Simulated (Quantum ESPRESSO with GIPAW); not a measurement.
# Strain and magnetic shielding in LiF

Griceite (LiF) in the cubic space group Fm3̄m. Shieldings were computed by the GIPAW method with PBEsol in Quantum ESPRESSO, with the atoms kept at their places relative to the cell. The cell was strained equally along all axes, from −2.0 to 2.0 %. Lines are parabolas through the points.

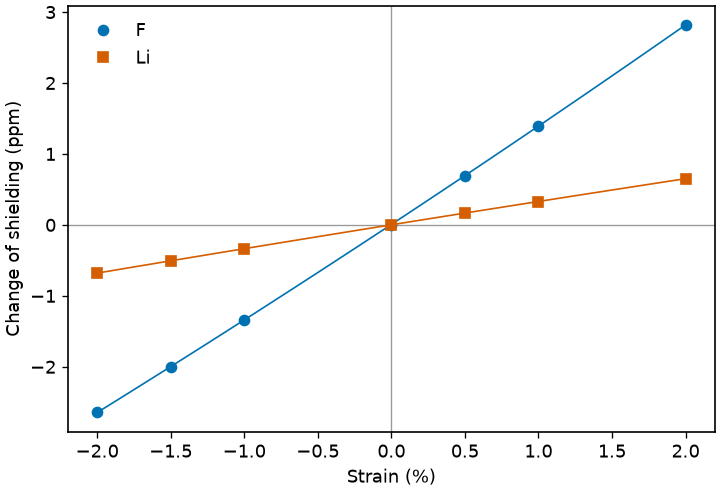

F moves more, by 1.4 ppm for 1 % of strain near zero. Its mean bond grows from 1.974 to 2.054 Å over the series, so a bond longer by 0.01 Å goes with 0.68 ppm of shielding. The shift changes the opposite way, as it counts down from a reference: δ = σ(reference) − σ. Zero strain is the given cell, which needn't be this functional's own rest cell.

Wall times in the study that this comes from, which may hold more runs than are used here (PBEsol, LiF, 2 atoms, k-mesh 8×8×8, cutoff 55 Ry), all on 4 MPI ranks of Arm Neoverse V2, shared host:

| program | run | runs | wall time |
| --- | --- | --- | --- |
| Quantum ESPRESSO's pw.x | SCF | 7 | 1.8 to 2.2 s each |
| Quantum ESPRESSO's gipaw.x | NMR shieldings | 6 | 11 to 12 s each |

Each time is that of one step. Some steps read the files of earlier runs, which need not all be listed here.

[This study's Quantum ESPRESSO runs used a patched development version (8.0dev).]
